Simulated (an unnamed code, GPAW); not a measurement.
# Polarisability and absorbance of two-dimensional TeWSe (model structure)

A sheet has no bulk dielectric constant, so the results for TeWSe (model structure) are given per area. The structure is a model built here, which may or may not match a known phase. The cell is first relaxed with the unnamed code.

Main program and level: GPAW 26.7.0; DFT, PBE, plane-wave PAW (GPAW data sets), scalar-relativistic, RPA, optical limit.

### Step 1. Set-up

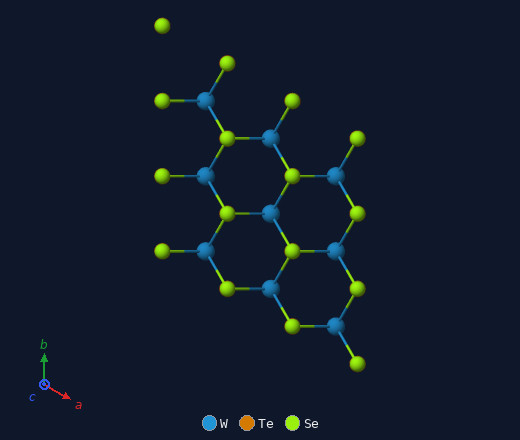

The starting structure, seen from above (tungsten blue, tellurium orange, selenium green). 3×3×1 cells are drawn. Bonds to atoms that aren't drawn are left out. Some periodic images of atoms are drawn too.

The cell holds 3 atoms: 1 W, 1 Te and 1 Se. Cell: a = 3.429 Å, b = 3.429 Å, c = 30.708 Å, α = 90.0°, β = 90.0°, γ = 120.0°. The Te of the upper face replaced by Se in a single layer of Te2W. Vacuum lies along c. The height across the vacuum is the one that the program set for its solve, not the one typed.

As a file:

```cif
data_structure
_symmetry_space_group_name_H-M 'P 1'
_symmetry_Int_Tables_number 1
_cell_length_a 3.4289
_cell_length_b 3.4289
_cell_length_c 30.7078
_cell_angle_alpha 90.000
_cell_angle_beta 90.000
_cell_angle_gamma 120.000
_cell_volume 312.67
loop_
_atom_site_label
_atom_site_type_symbol
_atom_site_fract_x
_atom_site_fract_y
_atom_site_fract_z
_atom_site_occupancy
W1 W 0.66667 0.33333 0.31892 1
Te2 Te 0.00000 0.00000 0.26268 1
Se3 Se 0.00000 0.00000 0.37516 1
```

### Step 2. Relaxation

The structure was built or cut out here, so it is relaxed before any spectrum is computed.

This step: DFT, PBE, plane-wave PAW, default files, scalar-relativistic, relaxation (unnamed code).

input.yaml

```yaml
crystal:
  lattice:
    - [3.4289019093, 2.9e-09, 0.0]
    - [-1.7144509572, 2.9695161591, 0.0]
    - [0.0, 0.0, 19.58657358]
  atoms:
    - { symbol: W, position: [0.6666666667, 0.3333333333, 0.5] }
    - { symbol: Te, position: [0.0, 0.0, 0.41182941] }
    - { symbol: Se, position: [0.0, 0.0, 0.58817059] }
  periodic: [true, true, false]
kpoints:
  mp_grid: { grid: [8, 8, 1] }
scf:
  occupations: { method: fermi_dirac, width: 0.05 }
hamiltonian:
  xc: pbe
output:
  forces: true
  stress: true
relax:
  f_tol: 0.02
  max_steps: 50
  cell: {}
```

The run is started by

```bash
dft run input.yaml --threads 1 --pin off --max-ram 4096MiB --backend cpu --events-out ev --progress --plain --runs-dir out
```

Numbers of over 12 decimals in the logs are rounded to 6 here.

The program printed:

```text
Warning: crystal.periodic: the lattice vector that does not repeat stood 0.000° off the slab's normal, 19.587 Å along it as the deck builds it. The run solves the slab on a vector along the normal, 30.708 Å long, with every atom where it was (on the deck's vector they left 16.13 Å outside them, and the widest stretch free of ions among them is 1.73 Å). A fractional position that the run reports is one of the run's ce [...]
crystal.periodic: the lattice vector that does not repeat stood 0.000° off the slab's normal, 19.587 Å along it as the deck builds it. The run solves the slab on a vector along the normal, 30.708 Å long, with every atom where it was (on the deck's vector they left 16.13 Å outside them, and the widest stretch free of ions among them is 1.73 Å). A fractional position that the run reports is one of the run's cell, which [...]
Engine: dft, aarch64-unknown-linux-gnu
Pseudopotentials: kind: paw
Pseudopotential: W, paw, valence charge 14, recommended cutoff 420 eV (normal), W.paw
Pseudopotential: Te, paw, valence charge 16, recommended cutoff 420 eV (normal), Te.paw
Pseudopotential: Se, paw, valence charge 16, recommended cutoff 420 eV (normal), Se.paw
Functional definition: PBE
  parameter kappa = 0.804
  parameter beta = 0.066725
  exchange = pbe_x(kappa = kappa, mu = beta*pi^2/3)
  correlation = pbe_c(beta = beta)
Crystal: 3 atoms, lattice volume = 312.673 Å³
Basis set: ecut = 420 eV, 6091 PW (Γ), exchange–correlation on 48×48×432 points (8 copies of the dense FFT grid, shifted against one another)
Bands: 28, of which v1, the nominal top of the filled ones, is band 23 counted from 1 (22 counted from 0)
Symmetry: 6 space group operations
Space group: P3m1 (ITA 156), of the structure as read, at distance tolerance 6.8e-5 Å
k-points: 10 of 64 (time reversal used)
Non-local potential: W, projectors of the file, l = 0: 3, l = 1: 2, l = 2: 2, l = 3: 1
Non-local potential: Te, projectors of the file, l = 0: 2, l = 1: 2, l = 2: 2, l = 3: 2
Non-local potential: Se, projectors of the file, l = 0: 2, l = 1: 2, l = 2: 3, l = 3: 1
PAW form: soft (Blöchl's): semilocal exchange-correlation on the pseudo side does not see the compensation charge
PAW one-centre angular grid: W, 590 points (default); XC on 64 Gauss nodes
PAW one-centre angular grid: Te, 590 points (default); XC on 64 Gauss nodes
PAW one-centre angular grid: Se, 590 points (default); XC on 64 Gauss nodes
Initial density: superposition of atomic densities (neutral atoms: chi_scale 0, normalization atom), corrected by the library's trained network
Initial wavefunctions: pseudopotential atomic-orbital guess
Functional: x = pbe(κ = 0.804, μ = 0.219515), c = pbe(β = 0.066725)
SCF iter   1: F=—  HF=-22834.484604 eV  |F-HF|=—  |Δ(HF+E_count)|=         —  Δρ=2.23e-3  dr2=1.39e-2  ethr=1.77e-3  ⟨swp⟩=14.8  Hψ=2019  notcnv=0
preconditioner: auto → Resta (q_TF=auto, 1.982 Å⁻¹)  ε∞=2.2  [insulator: Δε(μ)=1.655 eV  Ē_g=8.136 eV  σ=0.050 eV  W_gap=1.00  n_scr=18 (ndim 8)  ℏωp=8.9 eV  f_vac=0.760  D(μ)=0.00/eV (n_scr^D=0)  ε∞_Penn≈2.2  vacuum switching on, ρ_ref=4.8e-3 e/Å³]
SCF iter   2: F=—  HF=-22834.493278 eV  |F-HF|=—  |Δ(HF+E_count)|=   8.67e-3  Δρ=1.32e-3  dr2=2.53e-2  ethr=3.01e-5  ⟨swp⟩=3.8  Hψ=785  notcnv=0  defer=1
SCF iter   3: F=—  HF=-22834.492988 eV  |F-HF|=—  |Δ(HF+E_count)|=   2.90e-4  Δρ=9.62e-4  dr2=8.60e-3  ethr=3.01e-5  ⟨swp⟩=3.0  Hψ=484  notcnv=0  defer=1
SCF iter   4: F=—  HF=-22834.493533 eV  |F-HF|=—  |Δ(HF+E_count)|=   5.45e-4  Δρ=5.15e-4  dr2=1.83e-3  ethr=1.87e-5  ⟨swp⟩=2.6  Hψ=409  notcnv=0  defer=1
SCF iter   5: F=—  HF=-22834.493590 eV  |F-HF|=—  |Δ(HF+E_count)|=   5.71e-5  Δρ=1.48e-4  dr2=1.00e-4  ethr=3.98e-6  ⟨swp⟩=3.0  Hψ=425  notcnv=0  defer=1
SCF iter   6: F=—  HF=-22834.493618 eV  |F-HF|=—  |Δ(HF+E_count)|=   2.80e-5  Δρ=4.49e-5  dr2=6.35e-6  ethr=2.17e-7  ⟨swp⟩=3.0  Hψ=492  notcnv=0  defer=1
SCF iter   7: F=—  HF=-22834.493594 eV  |F-HF|=—  |Δ(HF+E_count)|=   2.40e-5  Δρ=1.06e-5  dr2=5.25e-7  ethr=1.38e-8  ⟨swp⟩=3.2  Hψ=559  notcnv=0  defer=1
SCF iter   8: F=-22834.493595 eV  HF=-22834.493595 eV  |F-HF|=4.28e-8  |Δ(HF+E_count)|=   8.06e-7  Δρ=3.29e-6  dr2=5.51e-8  ethr=2.17e-10  ⟨swp⟩=8.1  Hψ=1370  notcnv=0
SCF 1 converged in 8 iterations: F = -22834.493595 eV  dr2 = 5.51e-8
  greatest PAW one-centre occupation: 1.000 electrons in one spin orbital (limit 2), on the Se atom at site 2 (counted from 0), in its partial waves of l = 2
relax step   1: F+E_penalty+E_count = -22834.49359507 eV  Δ(F+E_penalty+E_count) = +0.000e0 eV  max|allowed force component| = 3.302e0 eV/Å  Δτ_max = 0.0000 Å  P = +1.983 N/m  Ω = 312.673 Å³  fix = [c, alpha, beta]  reactions: c +0.000 N/m  (8 SCF iters, dr2 threshold 1.00e-7 eV, accepted)
Crystal: 3 atoms, lattice volume = 314.767 Å³
Basis set: ecut = 420 eV, 6115 PW (Γ), exchange–correlation on 48×48×432 points (8 copies of the dense FFT grid, shifted against one another)
Initial density: handed on by an earlier stage of this run
Initial wavefunctions: those handed on with the density
iter 1 solved again at ethr=5.45e-4 eV; its pass at ethr=3.10e-3 eV (dr2=2.51e-1 eV) is discarded
SCF iter   1: F=—  HF=-22834.409509 eV  |F-HF|=—  |Δ(HF+E_count)|=         —  Δρ=5.46e-3  dr2=2.47e-1  ethr=5.45e-4  ⟨swp⟩=1.7  Hψ=2073  notcnv=0
preconditioner: auto → Resta (q_TF=auto, 1.980 Å⁻¹)  ε∞=2.3  [insulator: Δε(μ)=0.989 eV  Ē_g=7.931 eV  σ=0.050 eV  W_gap=1.00  n_scr=18 (ndim 8)  ℏωp=8.9 eV  f_vac=0.754  D(μ)=0.00/eV (n_scr^D=0)  ε∞_Penn≈2.3  vacuum switching on, ρ_ref=4.6e-3 e/Å³]
SCF iter   2: F=—  HF=-22834.426489 eV  |F-HF|=—  |Δ(HF+E_count)|=   1.70e-2  Δρ=4.08e-3  dr2=5.94e-1  ethr=5.36e-4  ⟨swp⟩=4.5  Hψ=539  notcnv=0  recentre
SCF iter   3: F=—  HF=-22834.388637 eV  |F-HF|=—  |Δ(HF+E_count)|=   3.79e-2  Δρ=3.26e-3  dr2=1.00e-1  ethr=5.36e-4  ⟨swp⟩=3.9  Hψ=556  notcnv=0  defer=1
SCF iter   4: F=—  HF=-22834.380610 eV  |F-HF|=—  |Δ(HF+E_count)|=   8.03e-3  Δρ=1.49e-3  dr2=1.23e-2  ethr=2.18e-4  ⟨swp⟩=3.0  Hψ=454  notcnv=0  defer=1
SCF iter   5: F=—  HF=-22834.380058 eV  |F-HF|=—  |Δ(HF+E_count)|=   5.52e-4  Δρ=3.63e-4  dr2=3.37e-4  ethr=2.67e-5  ⟨swp⟩=2.3  Hψ=405  notcnv=0  defer=1
SCF iter   6: F=—  HF=-22834.380076 eV  |F-HF|=—  |Δ(HF+E_count)|=   1.82e-5  Δρ=9.59e-5  dr2=4.22e-5  ethr=7.32e-7  ⟨swp⟩=3.4  Hψ=547  notcnv=0  defer=1
SCF iter   7: F=—  HF=-22834.380071 eV  |F-HF|=—  |Δ(HF+E_count)|=   5.40e-6  Δρ=2.39e-5  dr2=2.20e-6  ethr=9.18e-8  ⟨swp⟩=2.5  Hψ=404  notcnv=0  defer=1
[...]
SCF iter   1: F=—  HF=-22834.699465 eV  |F-HF|=—  |Δ(HF+E_count)|=         —  Δρ=2.68e-3  dr2=5.04e-2  ethr=1.15e-4  ⟨swp⟩=2.6  Hψ=1900  notcnv=0
preconditioner: auto → Resta (q_TF=auto, 1.980 Å⁻¹)  ε∞=2.3  [insulator: Δε(μ)=1.566 eV  Ē_g=7.927 eV  σ=0.050 eV  W_gap=1.00  n_scr=18 (ndim 8)  ℏωp=8.9 eV  f_vac=0.757  D(μ)=0.00/eV (n_scr^D=0)  ε∞_Penn≈2.3  vacuum switching on, ρ_ref=4.6e-3 e/Å³]
SCF iter   2: F=—  HF=-22834.701576 eV  |F-HF|=—  |Δ(HF+E_count)|=   2.11e-3  Δρ=1.91e-3  dr2=1.00e-1  ethr=1.10e-4  ⟨swp⟩=3.9  Hψ=520  notcnv=0
SCF iter   3: F=—  HF=-22834.693727 eV  |F-HF|=—  |Δ(HF+E_count)|=   7.85e-3  Δρ=1.17e-3  dr2=1.06e-2  ethr=1.10e-4  ⟨swp⟩=3.4  Hψ=501  notcnv=0
SCF iter   4: F=—  HF=-22834.693053 eV  |F-HF|=—  |Δ(HF+E_count)|=   6.74e-4  Δρ=6.53e-4  dr2=3.86e-3  ethr=2.30e-5  ⟨swp⟩=2.9  Hψ=471  notcnv=0
SCF iter   5: F=—  HF=-22834.692658 eV  |F-HF|=—  |Δ(HF+E_count)|=   3.95e-4  Δρ=1.85e-4  dr2=8.24e-5  ethr=8.39e-6  ⟨swp⟩=2.8  Hψ=421  notcnv=0  defer=1
SCF iter   6: F=—  HF=-22834.692645 eV  |F-HF|=—  |Δ(HF+E_count)|=   1.22e-5  Δρ=6.76e-5  dr2=3.09e-5  ethr=1.79e-7  ⟨swp⟩=4.2  Hψ=582  notcnv=0  defer=1
SCF iter   7: F=—  HF=-22834.692643 eV  |F-HF|=—  |Δ(HF+E_count)|=   2.04e-6  Δρ=1.73e-5  dr2=3.30e-6  ethr=6.73e-8  ⟨swp⟩=2.6  Hψ=384  notcnv=0  defer=1
SCF iter   8: F=—  HF=-22834.692634 eV  |F-HF|=—  |Δ(HF+E_count)|=   9.74e-6  Δρ=8.81e-6  dr2=7.70e-7  ethr=7.18e-9  ⟨swp⟩=2.7  Hψ=478  notcnv=0  defer=1
SCF iter   9: F=—  HF=-22834.692634 eV  |F-HF|=—  |Δ(HF+E_count)|=   4.91e-8  Δρ=1.14e-6  dr2=8.29e-9  ethr=1.67e-9  ⟨swp⟩=2.8  Hψ=389  notcnv=0  defer=1
SCF iter  10: F=—  HF=-22834.692634 eV  |F-HF|=—  |Δ(HF+E_count)|=   3.07e-9  Δρ=2.92e-7  dr2=3.74e-10  ethr=1.80e-11  ⟨swp⟩=3.9  Hψ=602  notcnv=0  defer=1
SCF iter  11: F=-22834.692634 eV  HF=-22834.692634 eV  |F-HF|=1.02e-10  |Δ(HF+E_count)|=  7.86e-10  Δρ=5.57e-8  dr2=1.42e-11  ethr=1.00e-12  ⟨swp⟩=9.1  Hψ=2087  notcnv=0
SCF 3 converged in 11 iterations: F = -22834.692634 eV  dr2 = 1.42e-11
relax step   3: F+E_penalty+E_count = -22834.69263365 eV  Δ(F+E_penalty+E_count) = -1.990e-1 eV  max|allowed force component| = 5.620e-1 eV/Å  Δτ_max = 0.0958 Å  P = -0.961 N/m  Ω = 315.228 Å³  energy of the carried Pulay correction = -1.108e-4 eV  fix = [c, alpha, beta]  reactions: c -0.000 N/m  (11 SCF iters, accepted)
[...]
relax step   4: F+E_penalty+E_count = -22834.70492438 eV  Δ(F+E_penalty+E_count) = -1.229e-2 eV  max|allowed force component| = 1.511e-1 eV/Å  Δτ_max = 0.0321 Å  P = -0.297 N/m  Ω = 315.929 Å³  energy of the carried Pulay correction = -1.410e-4 eV  fix = [c, alpha, beta]  reactions: c -0.000 N/m  (7 SCF iters, dr2 threshold 3.00e-7 eV, accepted)
[...]
relax step   5: F+E_penalty+E_count = -22834.70598607 eV  Δ(F+E_penalty+E_count) = -1.062e-3 eV  max|allowed force component| = 5.134e-2 eV/Å  Δτ_max = 0.0087 Å  P = +0.074 N/m  Ω = 313.762 Å³  energy of the carried Pulay correction = -4.734e-5 eV  fix = [c, alpha, beta]  reactions: c +0.000 N/m  (7 SCF iters, dr2 threshold 3.00e-7 eV, accepted)
[...]
relax step   6: F+E_penalty+E_count = -22834.70606119 eV  Δ(F+E_penalty+E_count) = -7.512e-5 eV  max|allowed force component| = 3.485e-4 eV/Å  Δτ_max = 0.0020 Å  P = -0.002 N/m  Ω = 314.213 Å³  energy of the carried Pulay correction = -6.688e-5 eV  fix = [c, alpha, beta]  reactions: c -0.000 N/m  (5 SCF iters, dr2 threshold 1.65e-7 eV, accepted)
Initial wavefunctions: pseudopotential atomic-orbital guess (no wavefunctions were taken with the density)
iter 1 solved again at ethr=1.13e-7 eV; its pass at ethr=3.10e-3 eV (dr2=5.19e-5 eV) is discarded
SCF iter   1: F=—  HF=-22834.704354 eV  |F-HF|=—  |Δ(HF+E_count)|=         —  Δρ=6.62e-5  dr2=3.88e-7  ethr=1.13e-7  ⟨swp⟩=6.8  Hψ=3239  notcnv=0
preconditioner: auto → Resta (q_TF=auto, 1.981 Å⁻¹)  ε∞=2.2  [insulator: Δε(μ)=1.651 eV  Ē_g=8.033 eV  σ=0.050 eV  W_gap=1.00  n_scr=18 (ndim 8)  ℏωp=8.9 eV  f_vac=0.758  D(μ)=0.00/eV (n_scr^D=0)  ε∞_Penn≈2.2  vacuum switching on, ρ_ref=4.7e-3 e/Å³]
SCF iter   2: F=—  HF=-22834.705446 eV  |F-HF|=—  |Δ(HF+E_count)|=   1.09e-3  Δρ=3.31e-5  dr2=1.79e-7  ethr=8.44e-10  ⟨swp⟩=4.5  Hψ=738  notcnv=0
SCF iter   3: F=—  HF=-22834.705964 eV  |F-HF|=—  |Δ(HF+E_count)|=   5.18e-4  Δρ=1.25e-5  dr2=6.63e-7  ethr=3.88e-10  ⟨swp⟩=4.0  Hψ=529  notcnv=0  recentre
SCF iter   4: F=—  HF=-22834.706116 eV  |F-HF|=—  |Δ(HF+E_count)|=   1.51e-4  Δρ=1.54e-6  dr2=6.92e-9  ethr=3.88e-10  ⟨swp⟩=3.3  Hψ=406  notcnv=0
SCF iter   5: F=—  HF=-22834.706123 eV  |F-HF|=—  |Δ(HF+E_count)|=   7.73e-6  Δρ=3.41e-7  dr2=1.96e-9  ethr=1.50e-11  ⟨swp⟩=3.7  Hψ=517  notcnv=0
SCF iter   6: F=—  HF=-22834.706123 eV  |F-HF|=—  |Δ(HF+E_count)|=   6.17e-7  Δρ=2.77e-7  dr2=2.28e-10  ethr=4.27e-12  ⟨swp⟩=2.7  Hψ=369  notcnv=0
SCF iter   7: F=—  HF=-22834.706123 eV  |F-HF|=—  |Δ(HF+E_count)|=   5.20e-7  Δρ=8.66e-8  dr2=1.94e-11  ethr=1.00e-12  ⟨swp⟩=3.2  Hψ=429  notcnv=0
SCF iter   8: F=-22834.706123 eV  HF=-22834.706123 eV  |F-HF|=8.14e-9  |Δ(HF+E_count)|=   1.16e-7  Δρ=2.08e-8  dr2=1.33e-12  ethr=1.00e-12  ⟨swp⟩=9.9  Hψ=1626  notcnv=0
SCF 7 converged in 8 iterations: F = -22834.706123 eV  dr2 = 1.33e-12
relax step   7: F+E_penalty+E_count = -22834.70612348 eV  Δ(F+E_penalty+E_count) = -6.228e-5 eV  max|allowed force component| = 3.754e-4 eV/Å  Δτ_max = 0.0000 Å  P = -0.003 N/m  Ω = 314.213 Å³  fix = [c, alpha, beta]  reactions: c -0.000 N/m  stress off target by 2.64e-3 N/m on what of the cell is left free  SCF on the basis re-selected at this cell (its energy is not comparable with the rows above)  (8 SCF iters)
basis re-selected at this cell: Δ(F+E_penalty+E_count) = -6.228e-5 eV, ΔP = -0.000 N/m vs the last step (what re-selecting the basis moved, of the pressure what is left beyond the Pulay correction that the steps carried, after the strain that the cell walked since its last selection, with what the two solves' SCF thresholds leave and, on support functions, any second-order correction that the steps lacked; it is no m [...]
SCF converged after 8 iterations
Free energy (F): -22834.706123 eV
Harris-Foulkes:  -22834.706123 eV  (|F-HF|=8.14e-9)
Internal energy: -22834.706123 eV  (E = F + TS)
E sigma→0 (E₀):  -22834.706123 eV
Entropy (-TS):   -0.000000 eV (-0.000 meV/atom)
Fermi energy:    -4.243200 eV
--- Per-component energies (eV) ---
  E_band       = -1530.944886
  E_kinetic    = 749.584891
  E_local      = -114645.705573  (includes V_loc(G=0)·N_el)
  E_nonlocal   = -903.950362
  E_hartree    = 56998.926007
  E_xc         = -495.329337
  E_vxc        = -441.035268  (∫ρ·V_xc dr)
  E_paw        = -15137.142009  (= ΣΔE_a)
  E_vpaw       = -287.689901  (= ΣTr[D̂ρ^β])
  E_aug_tail   = -0.000832  (compensation charges beyond the density's cutoff)
  E_ewald      = 50598.911092
  E_smearing   = -0.000000  (= −TS)
  E_closure    = -0.000000  (closes the sum)
  Σ components = -22834.706123   (vs F -22834.706123, Δ=0.00e0)
--- Forces (eV/Å), atoms counted from 1 ---
  atom   1  W     -0.00000000     0.00000000     0.00006451
  atom   2  Te     0.00000000    -0.00000000     0.00031064
  atom   3  Se     0.00000000    -0.00000000    -0.00037554
  max |Σ_I F_I| component: 3.92e-7 eV/Å
--- 2D stress c σ (N/m, compression-positive) ---
       -0.002638      -0.000000      -0.000000
        0.000000      -0.002638      -0.000000
       -0.000000      -0.000000      -0.000000
  P = ½ c Tr σ = -0.0026 N/m
--- Relaxed structure (6 steps of the walk, 5 accepted, 1 SCFs on fresh bases) ---
  F+E_penalty+E_count = -22834.70612348 eV   max|allowed force component| = 3.754e-4 eV/Å   (the final SCF, on the basis selected at the relaxed cell)
  cell:  # Å, volume = 314.2128 Å³
    - [3.437336, 2.9294312790382423e-9, 0]
    - [-1.718668, 2.976820, 0]
    - [0, 0, 30.707839]
  atoms:
    - { symbol: W, position: [0.666667, 0.333333, 0.321620] }
    - { symbol: Te, position: [1.2335811382928863e-17, 2.0559685648985348e-18, 0.260640] }
    - { symbol: Se, position: [1.2335811382928863e-17, 2.0559685648985348e-18, 0.374495] }
```

Wall time 48 s (1 thread of Arm Neoverse V2, shared host); peak memory 0.49 GiB.

With the open boundary the program solves in a cell lengthened to 30.7 Å along the normal; volumes below are of that cell.

Step by step:

```
step  energy less that of the first step (eV)  largest force component (eV/Å)  volume (Å³)
   1                                   0.0000                          3.3019       312.67
   2                                   0.1135                          3.4396       314.77
   3                                  -0.1990                          0.5620       315.23
   4                                  -0.2113                          0.1511       315.93
   5                                  -0.2124                          0.0513       313.76
   6                                  -0.2125                          0.0003       314.21
  7*                                  -0.2125                          0.0004       314.21
```

Relaxation steps marked * repeat the geometry before them on a plane-wave basis chosen anew for their cell, so energy and pressure can jump there. Relaxation step 2 was tried and not accepted.

Forces are held to the 6 operations that the run works with; a distortion that breaks them can't arise in this run.

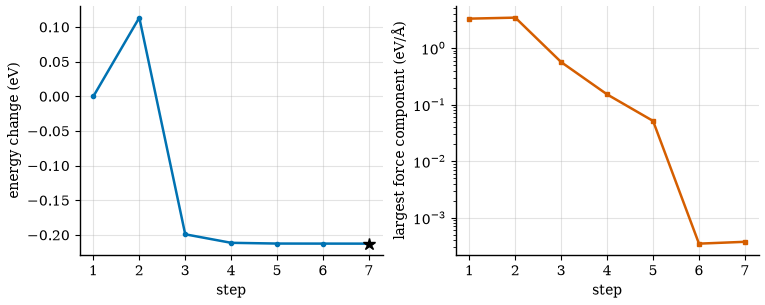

Energy and largest force along the relaxation. Stars mark steps on a basis chosen anew.

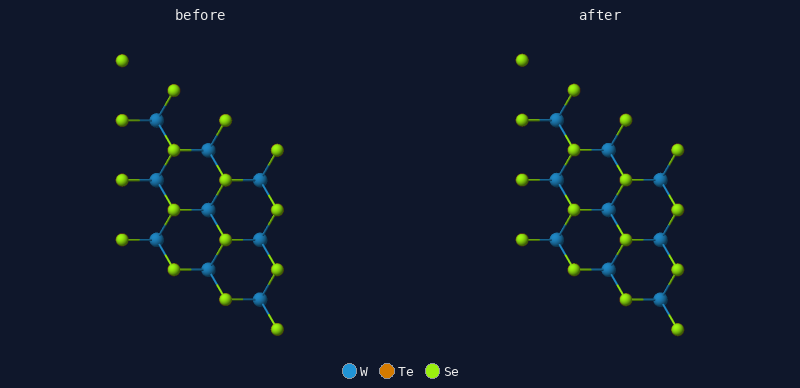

Before and after, at one scale. Bonds to atoms that aren't drawn are left out.

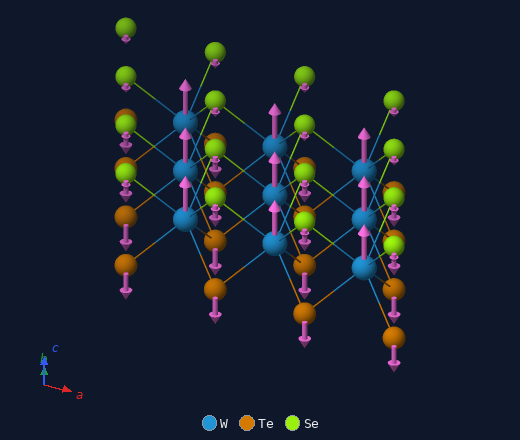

Displacements in the relaxation, exaggerated, measured against the changing cell; the longest in the cell stands for 0.08 Å. Bonds to atoms that aren't drawn are left out. 3×3×1 cells are drawn. Some periodic images of atoms are drawn too.

| cell as run | before | after | change |
| --- | --- | --- | --- |
| a (Å) | 3.429 | 3.437 | +0.2 % |
| b (Å) | 3.429 | 3.437 | +0.2 % |

The atoms that moved most (Å, along periodic axes as changes of fractional coordinates times the final cell, across vacuum about the mean position):

| atom | dx | dy | dz | length |
| --- | --- | --- | --- | --- |
| W1 | 0.000 | 0.000 | 0.083 | 0.083 |
| Te2 | 0.000 | 0.000 | -0.063 | 0.063 |
| Se3 | 0.000 | 0.000 | -0.020 | 0.020 |

The relaxed structure:

```
W Te Se
1.0
     3.43734    0.00000    0.00000
    -1.71867    2.97682    0.00000
     0.00000    0.00000   30.70784
W Te Se
1 1 1
Direct
  0.66667 0.33333 0.32162
  0.00000 0.00000 0.26064
  0.00000 0.00000 0.37449
```

The relaxation ends with a largest force component of 3.8e-4 eV/Å.

(Part 1 of 2 ends here.)

[Machine, clock and banner lines and Python warnings are left out of the logs.]

[Logs are printed without paths, hosts, clocks, repeated set-up lines and the standing remarks that a program may print on its own settings, such as how far it seeks lower states.]

[Hosts, paths, dates, database ids (printed as entryN), source tags and the programs' standing remarks are cut or masked in the printed files.]
